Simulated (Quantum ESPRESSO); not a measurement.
# Strain and the band edges of KCl

What does a small strain do to the gap and valleys of KCl? The cell was relaxed beforehand at this level; its volume lies 15.1 % under that of the starting entry.

Method: DFT LDA, scalar-relativistic, plane waves, PseudoDojo stringent norm-conserving pseudopotentials, in Quantum ESPRESSO 7.5.

## Step 1: Starting point

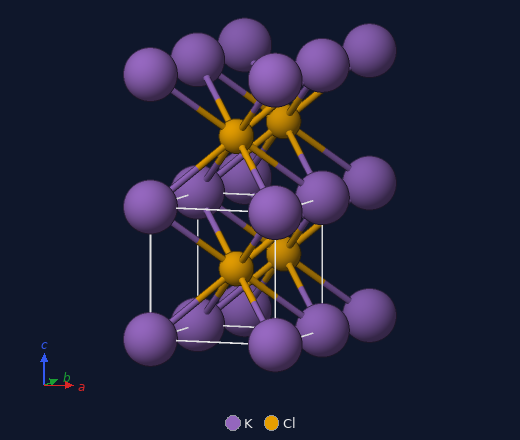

Start, viewed slightly off an axis; potassium purple, chlorine orange. 1×2×2 cells are drawn. Some periodic images of atoms are drawn too.

## Step 2: Ground state

The self-consistent density of the unstrained cell, on which its band runs build.

File scf.in:

```
&control
   calculation = 'scf'
   prefix = 'x'
   outdir = './tmp'
   pseudo_dir = './pseudo'
   tprnfor = .true.
   tstress = .true.
/
&system
   ibrav = 0
   nat = 2
   ntyp = 2
   ecutwfc = 72.0
   occupations = 'fixed'
   nbnd = 10
/
&electrons
   conv_thr = 1.0d-12
   mixing_beta = 0.7
   electron_maxstep = 100
/
ATOMIC_SPECIES
 K      39.0983  K.upf
 Cl     35.4500  Cl.upf
CELL_PARAMETERS angstrom
     3.635377841    0.000000000    0.000000000
     0.000000000    3.635377841    0.000000000
     0.000000000    0.000000000    3.635377841
ATOMIC_POSITIONS crystal
 K      0.000000000   0.000000000   0.000000000
 Cl     0.500000000   0.500000000   0.500000000
K_POINTS automatic
 6 6 6 0 0 0
```

Launch:

```sh
> OMP_NUM_THREADS=1 mpirun -n 4 pw.x -nk 4 -in scf.in > scf.out
```

Output:

```text
Program PWSCF v.7.5

     This program is part of the open-source Quantum ESPRESSO suite
     for quantum simulation of materials; please cite
         "P. Giannozzi et al., J. Phys.:Condens. Matter 21 395502 (2009);
         "P. Giannozzi et al., J. Phys.:Condens. Matter 29 465901 (2017);
         "P. Giannozzi et al., J. Chem. Phys. 152 154105 (2020);
     in publications or presentations arising from this work. More details at

     Message from routine setup:
[...]
Total force =     0.000000     Total SCF correction =     0.000000

     Computing stress (Cartesian axis) and pressure

          total   stress  (Ry/bohr**3)                   (kbar)     P=       -0.05
  -0.00000037   0.00000000   0.00000000           -0.05        0.00        0.00
   0.00000000  -0.00000037   0.00000000            0.00       -0.05        0.00
   0.00000000   0.00000000  -0.00000037            0.00        0.00       -0.05

     Writing all to output data dir ./tmp/x.save/ :
     XML data file, charge density, pseudopotentials, collected wavefunctions

   JOB DONE.
[key lines of the parts left out:]
!    total energy              =     -92.92878763 Ry
convergence has been achieved in  10 iterations
```

The job ended after 3.3 s (4 MPI ranks of Arm Neoverse V2, shared host; peak memory 0.09 GiB).

A gap read on the k-mesh alone can miss the band edges.

This step gave:

- free energy: -1264.3606 eV
- energy per atom: -632.1803 eV
- volume per atom: 24.02 Å³
- pressure: -0.005 GPa
- gap on the ground-state mesh: 5.125 eV

At this level the gap is 5.13 eV on the k-mesh of the self-consistent run, which can miss the band edges.

## Step 3: Curvature at the band edges

The curvature is taken from levels at small steps around each extremum, in 13 directions and at two step lengths.

File bands.in:

```
&control
  verbosity = 'high'
   calculation = 'bands'
   prefix = 'x'
   outdir = './tmp'
   pseudo_dir = './pseudo'
/
&system
  nbnd = 16
   ibrav = 0
   nat = 2
   ntyp = 2
   ecutwfc = 72.0
   occupations = 'fixed'
/
&electrons
  diago_full_acc = .true.
  diago_thr_init = 1.0d-9
   conv_thr = 1.0d-12
   mixing_beta = 0.7
   electron_maxstep = 100
/
ATOMIC_SPECIES
 K      39.0983  K.upf
 Cl     35.4500  Cl.upf
CELL_PARAMETERS angstrom
     3.635377841    0.000000000    0.000000000
     0.000000000    3.635377841    0.000000000
     0.000000000    0.000000000    3.635377841
ATOMIC_POSITIONS crystal
 K      0.000000000   0.000000000   0.000000000
 Cl     0.500000000   0.500000000   0.500000000
K_POINTS crystal
 212
   0.000000000  0.000000000  0.000000000 1
   0.004628707  0.000000000  0.000000000 1
   0.000000000  0.004628707  0.000000000 1
   0.000000000  0.000000000  0.004628707 1
   0.003272990  0.003272990  0.000000000 1
   0.003272990 -0.003272990  0.000000000 1
   0.003272990  0.000000000  0.003272990 1
   0.003272990  0.000000000 -0.003272990 1
      [... 204 more points cut here ...]
```

Launch:

```sh
> OMP_NUM_THREADS=1 mpirun -n 4 pw.x -nk 4 -in bands.in > bands.out
```

Output:

```text
[banner, memory and clock lines left out]
Program PWSCF v.7.5

     Atomic positions and unit cell read from directory:
     ./tmp/x.save/

     Message from routine setup:
     using ibrav=0 with symmetry is DISCOURAGED, use correct ibrav instead

     G-vector sticks info

     bravais-lattice index     =            0
     lattice parameter (alat)  =       6.8699  a.u.
     unit-cell volume          =     324.2241 (a.u.)^3
     number of atoms/cell      =            2
     number of atomic types    =            2
     number of electrons       =        16.00
[...]
k = 0.0046 0.0000 0.0000 (  3399 PWs)   bands (ev):

   -24.1390  -9.4914  -7.6755  -7.6755  -7.6755   3.1254   3.1260   3.1260
[...]
k = 0.0000 0.0046 0.0000 (  3399 PWs)   bands (ev):

[...]
k = 0.0000 0.0000 0.0046 (  3399 PWs)   bands (ev):

[...]
[... levels at further points cut ...]
          k = 0.0100-0.0100-0.0100 (  3359 PWs)   bands (ev):

   -24.1389  -9.4920  -7.6759  -7.6759  -7.6740   3.1207   3.1241   3.1241
     8.4989   9.3969   9.3969  14.1718  14.1718  14.1806  17.2265  17.2265

     XML data file, pseudopotentials, collected wavefunctions
```

It took 24 s on 4 MPI ranks; peak memory 0.09 GiB.

Numbers from this step:

| Property | Result |
| --- | --- |
| gap | 5.125 eV |
| least direct gap at the extrema | 5.364 eV |

Principal masses from central differences at 0.008 and 0.03 1/Å; none where several bands meet, where no mass tensor could be fitted or where the gap at the point is too small for a parabola; 0.04 and 0.08 1/Å away from Γ, extrapolated to zero step, since the plane-wave count jumps with k. Band extrema:

```
      band  point  k1   k2   k3  valleys in the zone  degeneracy  E - E_VBM (eV)  direct gap there (eV)  m1 (m_e)  m2 (m_e)  m3 (m_e)  DOS mass of one valley (m_e)  conductivity mass (m_e)  non-parabolicity (1/eV)
conduction      Γ   0    0    0                    1           1           5.125                  5.364     0.368     0.368     0.368                         0.368                    0.368                        -
conduction      M   0  0.5  0.5                    3           1           5.877                  5.877     0.525     0.578     0.578                          0.56                    0.559                        -
   valence      M   0  0.5  0.5                    3           1               0                  5.877     0.478       3.4       3.4                          1.77                     1.12                        -
   valence      Γ   0    0    0                    1           3         -0.2384                  5.364         -         -         -                             -                        -                        -
```

The refined gap is 5.125 eV, within a few meV of the value on the ground-state mesh.

## Step 4: Ground state of the strained cell: uniform, +1 %

Uniform scaling of the cell gives the volume potentials and the stiffness against it.

The cell differs from the one that the last finished run ended in (a 3.635 → 3.672 Å, b 3.635 → 3.672 Å, c 3.635 → 3.672 Å).

Changes to scf.in since step 2:

```diff
@@ -17,3 +17,3 @@
 &electrons
-   conv_thr = 1.0d-12
+   conv_thr = 1.0d-10
    mixing_beta = 0.7
@@ -25,5 +25,5 @@
 CELL_PARAMETERS angstrom
-     3.635377841    0.000000000    0.000000000
-     0.000000000    3.635377841    0.000000000
-     0.000000000    0.000000000    3.635377841
+     3.671731619    0.000000000    0.000000000
+     0.000000000    3.671731619    0.000000000
+     0.000000000    0.000000000    3.671731619
 ATOMIC_POSITIONS crystal
@@ -32,2 +32,2 @@
 K_POINTS automatic
- 6 6 6 0 0 0
+ 4 4 4 0 0 0
```

Launch:

```sh
> OMP_NUM_THREADS=1 mpirun -n 4 pw.x -nk 4 -in scf.in > scf.out
```

Output:

```text
[banner, memory and clock lines left out]
Program PWSCF v.7.5

     Message from routine setup:
     using ibrav=0 with symmetry is DISCOURAGED, use correct ibrav instead

     G-vector sticks info

     bravais-lattice index     =            0
     lattice parameter (alat)  =       6.9386  a.u.
     unit-cell volume          =     334.0484 (a.u.)^3
     number of atoms/cell      =            2
     number of atomic types    =            2
     number of electrons       =        16.00
[...]
atom    2 type  2   force =     0.00000000    0.00000000    0.00000000

     Total force =     0.000000     Total SCF correction =     0.000000

     Computing stress (Cartesian axis) and pressure

          total   stress  (Ry/bohr**3)                   (kbar)     P=       -7.70
  -0.00005237   0.00000000   0.00000000           -7.70        0.00        0.00
   0.00000000  -0.00005237   0.00000000            0.00       -7.70        0.00
   0.00000000   0.00000000  -0.00005237            0.00        0.00       -7.70

     XML data file, charge density, pseudopotentials, collected wavefunctions
[key lines of the parts left out:]
!    total energy              =     -92.92823182 Ry
convergence has been achieved in   9 iterations
```

Elapsed: 2.1 s, on 4 MPI ranks; peak memory 0.27 GiB.

The run ends at a pressure of -0.77 GPa.

## Step 5: Strained cell: uniform, +1 %

The levels at the band extrema in this cell.

File bands.in:

```
&control
  verbosity = 'high'
   calculation = 'bands'
   prefix = 'x'
   outdir = './tmp'
   pseudo_dir = './pseudo'
/
&system
  nbnd = 14
   ibrav = 0
   nat = 2
   ntyp = 2
   ecutwfc = 72.0
   occupations = 'fixed'
/
&electrons
  diago_full_acc = .true.
  diago_thr_init = 1.0d-9
   conv_thr = 1.0d-10
   mixing_beta = 0.7
   electron_maxstep = 100
/
ATOMIC_SPECIES
 K      39.0983  K.upf
 Cl     35.4500  Cl.upf
CELL_PARAMETERS angstrom
     3.671731619    0.000000000    0.000000000
     0.000000000    3.671731619    0.000000000
     0.000000000    0.000000000    3.671731619
ATOMIC_POSITIONS crystal
 K      0.000000000   0.000000000   0.000000000
 Cl     0.500000000   0.500000000   0.500000000
K_POINTS crystal
 4
   0.000000000  0.000000000  0.000000000 1
   0.000000000  0.500000000  0.500000000 1
   0.500000000  0.000000000  0.500000000 1
   0.500000000  0.500000000  0.000000000 1
```

Launch:

```sh
> OMP_NUM_THREADS=1 mpirun -n 4 pw.x -nk 4 -in bands.in > bands.out
```

Output:

```text
[banner, memory and clock lines left out]
Program PWSCF v.7.5

     Atomic positions and unit cell read from directory:
     ./tmp/x.save/

     Message from routine setup:
     using ibrav=0 with symmetry is DISCOURAGED, use correct ibrav instead

     G-vector sticks info

     bravais-lattice index     =            0
     lattice parameter (alat)  =       6.9386  a.u.
     unit-cell volume          =     334.0484 (a.u.)^3
     number of atoms/cell      =            2
     number of atomic types    =            2
     number of electrons       =        16.00
[...]
8.0500   9.1566   9.1566  13.8229  13.8229  13.8229

          k = 0.0000 0.5000 0.5000 (  3468 PWs)   bands (ev):

   -24.3869  -9.3268  -8.3667  -8.3667  -7.9094   1.6412   1.6412   3.0843
     8.9507  10.2083  11.8525  11.8525  15.1079  15.1079

          k = 0.5000 0.0000 0.5000 (  3468 PWs)   bands (ev):

   -24.3869  -9.3268  -8.3667  -8.3667  -7.9094   1.6412   1.6412   3.0843
     8.9507  10.2083  11.8525  11.8525  15.1079  15.1079

          k = 0.5000 0.5000 0.0000 (  3468 PWs)   bands (ev):

   -24.3869  -9.3268  -8.3667  -8.3667  -7.9094   1.6412   1.6412   3.0843
     8.9507  10.2083  11.8525  11.8525  15.1079  15.1079

     XML data file, pseudopotentials, collected wavefunctions
```

Wall time 1.1 s (4 MPI ranks); peak memory 0.27 GiB.

From the highest filled level of the list; bands 1 to 8 are filled. Levels at the listed points:

```
 k1   k2   k3  band 6 (eV)  band 7 (eV)  band 8 (eV)  band 9 (eV)  band 10 (eV)  band 11 (eV)
  0    0    0      -0.2346      -0.2346      -0.2346        4.966         6.072         6.072
  0  0.5  0.5       -1.443       -1.443            0        5.866         7.124         8.768
0.5    0  0.5       -1.443       -1.443            0        5.866         7.124         8.768
0.5  0.5    0       -1.443       -1.443            0        5.866         7.124         8.768
```

## Step 6: Ground state of the strained cell: uniform, -1 %

The same strain reversed: the difference of the two runs gives the linear term.

The cell differs from the one that the last finished run ended in (a 3.672 → 3.599 Å, b 3.672 → 3.599 Å, c 3.672 → 3.599 Å).

Changes to scf.in since step 4:

```diff
@@ -25,5 +25,5 @@
 CELL_PARAMETERS angstrom
-     3.671731619    0.000000000    0.000000000
-     0.000000000    3.671731619    0.000000000
-     0.000000000    0.000000000    3.671731619
+     3.599024063    0.000000000    0.000000000
+     0.000000000    3.599024063    0.000000000
+     0.000000000    0.000000000    3.599024063
 ATOMIC_POSITIONS crystal
```

Launch:

```sh
> OMP_NUM_THREADS=1 mpirun -n 4 pw.x -nk 4 -in scf.in > scf.out
```

Output:

```text
[banner, memory and clock lines left out]
Program PWSCF v.7.5

     Message from routine setup:
     using ibrav=0 with symmetry is DISCOURAGED, use correct ibrav instead

     G-vector sticks info

     bravais-lattice index     =            0
     lattice parameter (alat)  =       6.8012  a.u.
     unit-cell volume          =     314.5943 (a.u.)^3
     number of atoms/cell      =            2
     number of atomic types    =            2
     number of electrons       =        16.00
[...]
atom    2 type  2   force =     0.00000000    0.00000000    0.00000000

     Total force =     0.000000     Total SCF correction =     0.000000

     Computing stress (Cartesian axis) and pressure

          total   stress  (Ry/bohr**3)                   (kbar)     P=        9.85
   0.00006694   0.00000000   0.00000000            9.85        0.00        0.00
   0.00000000   0.00006694   0.00000000            0.00        9.85        0.00
   0.00000000   0.00000000   0.00006694            0.00        0.00        9.85

     XML data file, charge density, pseudopotentials, collected wavefunctions
[key lines of the parts left out:]
!    total energy              =     -92.92814950 Ry
convergence has been achieved in   9 iterations
```

It took 2.1 s on 4 MPI ranks; peak memory 0.27 GiB; 8.2 s of CPU time.

The run ends at a pressure of 0.98 GPa.

## Step 7: Strained cell: uniform, -1 %

Changes to bands.in since step 5:

```diff
@@ -26,5 +26,5 @@
 CELL_PARAMETERS angstrom
-     3.671731619    0.000000000    0.000000000
-     0.000000000    3.671731619    0.000000000
-     0.000000000    0.000000000    3.671731619
+     3.599024063    0.000000000    0.000000000
+     0.000000000    3.599024063    0.000000000
+     0.000000000    0.000000000    3.599024063
 ATOMIC_POSITIONS crystal
```

Launch:

```sh
> OMP_NUM_THREADS=1 mpirun -n 4 pw.x -nk 4 -in bands.in > bands.out
```

Output:

```text
[banner, memory and clock lines left out]
Program PWSCF v.7.5

     Atomic positions and unit cell read from directory:
     ./tmp/x.save/

     Message from routine setup:
     using ibrav=0 with symmetry is DISCOURAGED, use correct ibrav instead

     G-vector sticks info

     bravais-lattice index     =            0
     lattice parameter (alat)  =       6.8012  a.u.
     unit-cell volume          =     314.5943 (a.u.)^3
     number of atoms/cell      =            2
     number of atomic types    =            2
     number of electrons       =        16.00
[...]
8.9548   9.6337   9.6337  14.5374  14.5374  14.5374

          k = 0.0000 0.5000 0.5000 (  3216 PWs)   bands (ev):

   -23.7256  -8.8357  -7.7790  -7.7790  -7.2266   2.1314   2.1314   3.6677
     9.5432  10.8534  12.4519  12.4519  16.2392  16.2392

          k = 0.5000 0.0000 0.5000 (  3216 PWs)   bands (ev):

   -23.7256  -8.8357  -7.7790  -7.7790  -7.2266   2.1314   2.1314   3.6677
     9.5432  10.8534  12.4519  12.4519  16.2392  16.2392

          k = 0.5000 0.5000 0.0000 (  3216 PWs)   bands (ev):

   -23.7256  -8.8357  -7.7790  -7.7790  -7.2266   2.1314   2.1314   3.6677
     9.5432  10.8534  12.4519  12.4519  16.2392  16.2392

     XML data file, pseudopotentials, collected wavefunctions
```

Run time: 1.1 s. Hardware: 4 MPI ranks; peak memory 0.27 GiB; 4 s of CPU time.

From the highest filled level of the list; bands 1 to 8 are filled. Levels at the listed points:

```
 k1   k2   k3  band 6 (eV)  band 7 (eV)  band 8 (eV)  band 9 (eV)  band 10 (eV)  band 11 (eV)
  0    0    0       -0.242       -0.242       -0.242        5.287         5.966         5.966
  0  0.5  0.5       -1.536       -1.536            0        5.875         7.186         8.784
0.5    0  0.5       -1.536       -1.536            0        5.875         7.186         8.784
0.5  0.5    0       -1.536       -1.536            0        5.875         7.186         8.784
```

## Step 8: Ground state of the strained cell: along z, +1 %

A stretch along z lowers the symmetry: it can split degenerate edges and shift valleys on the z axis against those on x and y.

The cell differs from the one that the last finished run ended in (a 3.599 → 3.635 Å, b 3.599 → 3.635 Å, c 3.599 → 3.672 Å).

Changes to scf.in since step 6:

```diff
@@ -25,5 +25,5 @@
 CELL_PARAMETERS angstrom
-     3.599024063    0.000000000    0.000000000
-     0.000000000    3.599024063    0.000000000
-     0.000000000    0.000000000    3.599024063
+     3.635377841    0.000000000    0.000000000
+     0.000000000    3.635377841    0.000000000
+     0.000000000    0.000000000    3.671731619
 ATOMIC_POSITIONS crystal
```

Launch:

```sh
> OMP_NUM_THREADS=1 mpirun -n 4 pw.x -nk 4 -in scf.in > scf.out
```

Output:

```text
[banner, memory and clock lines left out]
Program PWSCF v.7.5

     Message from routine setup:
     using ibrav=0 with symmetry is DISCOURAGED, use correct ibrav instead

     G-vector sticks info

     bravais-lattice index     =            0
     lattice parameter (alat)  =       6.8699  a.u.
     unit-cell volume          =     327.4663 (a.u.)^3
     number of atoms/cell      =            2
     number of atomic types    =            2
     number of electrons       =        16.00
[...]
atom    2 type  2   force =     0.00000000    0.00000000    0.00000000

     Total force =     0.000000     Total SCF correction =     0.000000

     Computing stress (Cartesian axis) and pressure

          total   stress  (Ry/bohr**3)                   (kbar)     P=       -2.45
  -0.00000518   0.00000000   0.00000000           -0.76        0.00        0.00
   0.00000000  -0.00000518   0.00000000            0.00       -0.76        0.00
   0.00000000   0.00000000  -0.00003952            0.00        0.00       -5.81

     XML data file, charge density, pseudopotentials, collected wavefunctions
[key lines of the parts left out:]
!    total energy              =     -92.92842105 Ry
convergence has been achieved in   9 iterations
```

The job ended after 3 s (4 MPI ranks; peak memory 0.27 GiB; 12 s of CPU time).

The run ends at a pressure of -0.24 GPa.

## Step 9: Strained cell: along z, +1 %

Changes to bands.in since step 7:

```diff
@@ -26,5 +26,5 @@
 CELL_PARAMETERS angstrom
-     3.599024063    0.000000000    0.000000000
-     0.000000000    3.599024063    0.000000000
-     0.000000000    0.000000000    3.599024063
+     3.635377841    0.000000000    0.000000000
+     0.000000000    3.635377841    0.000000000
+     0.000000000    0.000000000    3.671731619
 ATOMIC_POSITIONS crystal
```

Launch:

```sh
> OMP_NUM_THREADS=1 mpirun -n 4 pw.x -nk 4 -in bands.in > bands.out
```

Output:

```text
[banner, memory and clock lines left out]
Program PWSCF v.7.5

     Atomic positions and unit cell read from directory:
     ./tmp/x.save/

     Message from routine setup:
     using ibrav=0 with symmetry is DISCOURAGED, use correct ibrav instead

     G-vector sticks info

     bravais-lattice index     =            0
     lattice parameter (alat)  =       6.8699  a.u.
     unit-cell volume          =     327.4663 (a.u.)^3
     number of atoms/cell      =            2
     number of atomic types    =            2
     number of electrons       =        16.00
[...]
8.3398   9.2906   9.3362  14.0297  14.0297  14.1102

          k = 0.0000 0.5000 0.4950 (  3364 PWs)   bands (ev):

   -24.1726  -9.1725  -8.1850  -8.1593  -7.6853   1.7833   1.8156   3.2911
     9.1373  10.4493  12.0670  12.1006  15.4386  15.4913

          k = 0.5000 0.0000 0.4950 (  3364 PWs)   bands (ev):

   -24.1726  -9.1725  -8.1850  -8.1593  -7.6853   1.7833   1.8156   3.2911
     9.1373  10.4493  12.0670  12.1006  15.4386  15.4913

          k = 0.5000 0.5000 0.0000 (  3396 PWs)   bands (ev):

   -24.1689  -9.1565  -8.1784  -8.1784  -7.6902   1.7985   1.7985   3.2393
     9.1571  10.3556  11.9782  11.9782  15.4958  15.4958

     XML data file, pseudopotentials, collected wavefunctions
```

Wall time 1.1 s (4 MPI ranks); peak memory 0.27 GiB.

From the highest filled level of the list; bands 1 to 8 are filled. Levels at the listed points:

```
 k1   k2   k3  band 6 (eV)  band 7 (eV)  band 8 (eV)  band 9 (eV)  band 10 (eV)  band 11 (eV)
  0    0    0      -0.2968      -0.2339      -0.2339        5.049             6         6.045
  0  0.5  0.5       -1.508       -1.476            0        5.846         7.158         8.776
0.5    0  0.5       -1.508       -1.476            0        5.846         7.158         8.776
0.5  0.5    0       -1.493       -1.493      -0.0518        5.866         7.064         8.687
```

(Continued in part 2 of 2.)

[Launcher and loader lines and one remark on files are left out of these logs.]

[Logs are printed without paths, hosts, clocks, repeated set-up lines and the standing remarks that a program may print on its own settings, such as how far it seeks lower states.]

[Hosts, paths, dates, database ids (printed as entryN), source tags and the programs' standing remarks are cut or masked in the printed files.]
